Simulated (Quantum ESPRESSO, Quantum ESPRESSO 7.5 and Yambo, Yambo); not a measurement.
## CdSe (F-43m): Bethe-Salpeter spectra with Yambo

How far does the k mesh set the exciton binding of CdSe (F-43m)?

Calculated with Quantum ESPRESSO 7.5 and Yambo 5.3.0; PBE and many-body steps on it, plane waves.

### 1. Set-up

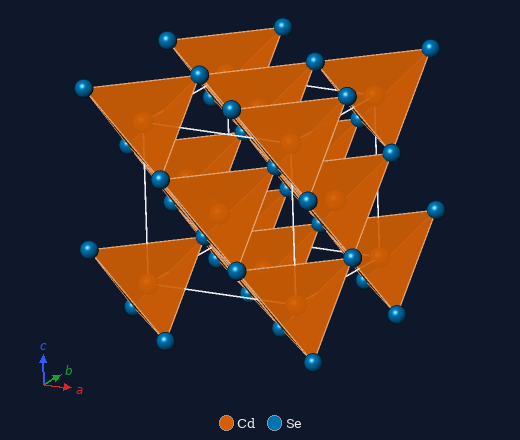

The starting structure, seen slightly off an axis (cadmium orange, selenium blue). This picture shows the conventional cell, with its axes. Some periodic images of atoms are drawn too.

The lattice is a measured one from papers, the positions are the Materials Project's; both are kept fixed.

### 2. Empty states on the mesh, 4×4×4 mesh, 147 bands

This step: Quantum ESPRESSO 7.5; DFT, PBE, plane waves, norm-conserving pseudopotentials.

The sums over transitions need many empty states on a uniform mesh; this step solves for them.

The input, pw.in:

```
&control
  calculation = 'nscf'
  prefix = 'x'
  outdir = 'o'
  pseudo_dir = 'pseudo'
/
&system
  ibrav = 0
  nat = 2
  ntyp = 2
  ecutwfc = 104.0
  nbnd = 147
  force_symmorphic = .true.
/
&electrons
  conv_thr = 1e-9
  electron_maxstep = 80
  diago_full_acc = .true.
  diago_thr_init = 5e-6
/
ATOMIC_SPECIES
  Cd 112.41 Cd.upf
  Se 78.971 Se.upf
CELL_PARAMETERS angstrom
  0.0000000000 3.0250000000 3.0250000000
  3.0250000000 0.0000000000 3.0250000000
  3.0250000000 3.0250000000 0.0000000000
ATOMIC_POSITIONS crystal
  Cd 0.0000000000 0.0000000000 0.0000000000
  Se 0.7500000000 0.7500000000 0.7500000000
K_POINTS automatic
  4 4 4 0 0 0
```

Command:

```sh
$ OMP_NUM_THREADS=1 mpirun -n 4 pw.x -nk 4 -in pw.in > pw.out
```

Log:

```text
Program PWSCF v.7.5 starts

     This program is part of the open-source Quantum ESPRESSO suite
     for quantum simulation of materials; please cite
         "P. Giannozzi et al., J. Phys.:Condens. Matter 21 395502 (2009);
         "P. Giannozzi et al., J. Phys.:Condens. Matter 29 465901 (2017);
         "P. Giannozzi et al., J. Chem. Phys. 152 154105 (2020);
     in publications or presentations arising from this work. More details at

     Atomic positions and unit cell read from directory:
     o/x.save/

     Message from routine setup:
[...]
59.1124  59.2374  60.0945  60.0945  61.0949  61.0949  61.8136  61.8683
     [... 7 further rows ...]
    95.6363  95.6363  95.9525  95.9525  96.4256  97.4952  97.4952  99.2632
   100.3883 100.4579 100.4579

          k = 0.3536 0.0000 0.0000 (  6715 PWs)   bands (ev):

     [... further k-points ...]

     highest occupied, lowest unoccupied level (ev):     8.3376    8.9804

     XML data file, pseudopotentials, collected wavefunctions

=------------------------------------------------------------------------------=
   JOB DONE.
=------------------------------------------------------------------------------=
```

Wall time 23 s (4 MPI ranks of Arm Neoverse V1, shared host); peak memory 0.54 GiB; 90 s of CPU time.

Numbers from this step:

```
gap                                                           : 0.6428 eV
k of the valence top                                          : 0, 0, 0
k of the conduction bottom                                    : 0, 0, 0
least direct gap                                              : 0.6428 eV
k points computed                                             : 8
lowest point of the top converged band, above the valence top : 91.6918 eV
```

On this mesh the gap is 0.643 eV.

The density comes from a self-consistent run that is not shown.

### 3. Conversion and set-up

This step: Yambo 5.3.0; conversion and set-up on PBE, plane waves, norm-conserving pseudopotentials.

The states are converted to the many-body program's format and the q mesh is built.

Command:

```sh
$ (cd o/x.save; p2y > p2y.log; mv SAVE ../..); yambo > setup.log
```

Log:

```text
 Yambo, version 5.3.0

 [02] CORE Variables Setup
 =========================

  [02.01] Unit cells
  ==================

  Cell kind             :  FCC
  Atoms in the cell     :  Cd  Se
  number of Cd atoms    :  1
  number of Se atoms    :  1

  List of atomic masses
  Mass of Cd    :  112.4100
  Mass of Se    :  78.97100

  List of atomic coordinates    : [cc]
  Cd1       :  0.000000  0.000000  0.000000  order 1
  Se1       :  8.574632  8.574632  8.574632  order 2

  Alat factors          :  5.716422  5.716422  5.716422 [a.u.]
  Direct lattice volume :  373.5964 [a.u.]
[...]
==========================================

 IBZ Q-points                                      :   8
 BZ  Q-points                                      :   64

 K/Q-points units:
 rlu = crystal or reduced units; cc = cartesian coordinates; iku = interal k-units

 Q [1]          [rlu]:  0.000000  0.000000  0.000000
 Q [2]          [rlu]: -0.89146E-17 -0.89146E-17  0.25000
 Q [3]          [rlu]:  0.17829E-16  0.17829E-16 -0.50000
[...]
Q [7]          [rlu]:  0.66020E-16 -0.50000     -0.50000
 Q [8]          [rlu]:  0.250000 -0.500000 -0.250000

  [03.01] X indexes
  =================

   [03.01.01] Sigma indexes
   ========================

 [06] Game Over & Game summary
```

Hardware: 1 MPI rank.

### 4. Screening and self-energy, 4×4×4 mesh, 147 bands, screening to 163.3 eV

G0W0 replaces the xc potential by the self-energy, built once from these orbitals. Only a window of levels is corrected, while the sums run over the empty bands that the input names.

This step: G0W0 on PBE, plane waves, norm-conserving pseudopotentials.

The input, gw1.in:

```
HF_and_locXC
gw0
dyson
ppa
em1d
rim_cut
RandQpts= 1000000
RandGvec= 1 RL
EXXRLvcs= 104 Ry
VXCRLvcs= 416 Ry
Chimod= "HARTREE"
% BndsRnXp
 1 | 147 |
%
NGsBlkXp= 12 Ry
% LongDrXp
 1 | 1 | 1 |
%
% GbndRnge
 1 | 147 |
%
DysSolver= "n"
ExtendOut
PPAPntXp= 27.21138 eV
% QPkrange
 1 | 1 | 21 | 24 |
%
```

Command:

```sh
$ OMP_NUM_THREADS=1 mpirun -n 4 yambo -F gw1.in -J gw1 -C gw1 > gw1.log
```

Log:

```text
 Yambo, version 5.3.0

 [02] CORE Variables Setup
 =========================

  [... cell, symmetries and grids as in the set-up ...]

  [02.05] Energies & Occupations
  ==============================

  [X] === General ===
  [X] Electronic Temperature                        :  0.000000  0.000000 [eV K]
  [X] Bosonic    Temperature                        :  0.000000  0.000000 [eV K]
  [X] Finite Temperature mode                       : no
  [X] El. density                                   :  0.79478E+24 [cm-3]
[...]
Sx RL components                                 :   6855

   QP @ state[ 1 ] K range                          :  1  1
   QP @ state[ 1 ] b range                          :  21  24
   GF energies kind                                 : Perdew, Burke & Ernzerhof(X)+Perdew, Burke & Ernzerhof(C)
   GF WF`s kind                                     : Perdew, Burke & Ernzerhof(X)+Perdew, Burke & Ernzerhof(C)
   Xs energies kind                                 : Perdew, Burke & Ernzerhof(X)+Perdew, Burke & Ernzerhof(C)
   Xs WF`s kind                                     : Perdew, Burke & Ernzerhof(X)+Perdew, Burke & Ernzerhof(C)

 [11] Game Over & Game summary
```

This step gave:

```
G0W0 gap on the points computed              : 1.287 eV
starting gap on the mesh                     : 0.6428 eV
k of the valence top                         : 0, 0, 0
k of the conduction bottom                   : 0, 0, 0
least direct G0W0 gap on the computed points : 1.287 eV
```

The gap on the mesh goes from 0.64 eV to 1.29 eV, a correction of +0.64 eV.

The gap opens by 0.644 eV; the next steps shift the empty bands rigidly by 0.644 eV. The exciton steps add spin-orbit coupling, which this shift does not hold.

### 5. Empty states on the mesh, 4×4×4 mesh, 68 bands

This step: Quantum ESPRESSO 7.5; DFT, PBE with spin-orbit coupling, plane waves, norm-conserving pseudopotentials.

pw.in: that of step 2 with these lines changed.

```diff
@@ -11,4 +11,6 @@
   ecutwfc = 104.0
-  nbnd = 147
+  nbnd = 68
   force_symmorphic = .true.
+  noncolin = .true.
+  lspinorb = .true.
 /
```

Command:

```sh
$ OMP_NUM_THREADS=1 mpirun -n 4 pw.x -nk 4 -in pw.in > pw.out
```

Log:

```text
[banner, memory and clock lines left out]
Program PWSCF v.7.5 starts

     Atomic positions and unit cell read from directory:
     o/x.save/

     Message from routine setup:
     using ibrav=0 with symmetry is DISCOURAGED, use correct ibrav instead

     G-vector sticks info

     bravais-lattice index     =            0
     lattice parameter (alat)  =       8.0842  a.u.
     unit-cell volume          =     373.5964 (a.u.)^3
     number of atoms/cell      =            2
     number of atomic types    =            2
     number of electrons       =        44.00
[...]
25.9809  25.9809  26.5133  26.5133

          k =-0.3536-0.3536 0.3536 (  6658 PWs)   bands (ev):

  -198.6355-198.6355-142.1088-142.1088-136.2373-136.2373-136.2373-136.2373
[...]
14.8803  14.8803  15.8052  15.8052  18.4254  18.4254  20.4421  20.4421
    20.5834  20.5834  21.5241  21.5241  22.0885  22.0885  22.1813  22.1813
    27.5263  27.5263  28.8083  28.8107

          k = 0.3536 0.0000 0.0000 (  6715 PWs)   bands (ev):

     [... further k-points ...]

     highest occupied, lowest unoccupied level (ev):     8.4651    8.9894

     XML data file, pseudopotentials, collected wavefunctions
```

Run time: 15 s. Hardware: 4 MPI ranks; peak memory 0.6 GiB.

Numbers from this step:

```
gap                                                           : 0.5242 eV
k of the valence top                                          : 0, 0, 0
k of the conduction bottom                                    : 0, 0, 0
least direct gap                                              : 0.5242 eV
k points computed                                             : 8
lowest point of the top converged band, above the valence top : 17.50 eV
```

On this mesh the gap is 0.524 eV.

The density comes from a self-consistent run that is not shown, made with spin-orbit coupling and fully relativistic files.

### 6. Conversion and set-up

This step: Yambo 5.3.0; conversion and set-up on PBE with spin-orbit coupling, plane waves, norm-conserving pseudopotentials.

Command:

```sh
$ (cd o/x.save; p2y > p2y.log; mv SAVE ../..); yambo > setup.log
```

Log:

```text
 Yambo, version 5.3.0

 [02] CORE Variables Setup
 =========================

  [02.01] Unit cells
  ==================

  Cell kind             :  FCC
  Atoms in the cell     :  Cd  Se
  number of Cd atoms    :  1
  number of Se atoms    :  1

  List of atomic masses
  Mass of Cd    :  112.4100
  Mass of Se    :  78.97100

  List of atomic coordinates    : [cc]
  Cd1       :  0.000000  0.000000  0.000000  order 1
  Se1       :  8.574632  8.574632  8.574632  order 2

  Alat factors          :  5.716422  5.716422  5.716422 [a.u.]
  Direct lattice volume :  373.5964 [a.u.]
[...]
==========================================

 IBZ Q-points                                      :   8
 BZ  Q-points                                      :   64

 K/Q-points units:
 rlu = crystal or reduced units; cc = cartesian coordinates; iku = interal k-units

 Q [1]          [rlu]:  0.000000  0.000000  0.000000
 Q [2]          [rlu]: -0.89146E-17 -0.89146E-17  0.25000
 Q [3]          [rlu]:  0.17829E-16  0.17829E-16 -0.50000
[...]
Q [7]          [rlu]:  0.66020E-16 -0.50000     -0.50000
 Q [8]          [rlu]:  0.250000 -0.500000 -0.250000

  [03.01] X indexes
  =================

   [03.01.01] Sigma indexes
   ========================

 [06] Game Over & Game summary
```

(Part 1 of 3 ends here.)

[Paths, hosts, dates, memory and timing lines, banners, echoed tables and standing remarks are left out of the program output.]

[Logs are printed without paths, hosts, clocks, repeated set-up lines and the standing remarks that a program may print on its own settings, such as how far it seeks lower states.]

[Runs of the session that timed out or met a known fault of the program may be left out.]

[Hosts, paths, dates, database ids (printed as entryN), source tags and the programs' standing remarks are cut or masked in the printed files.]
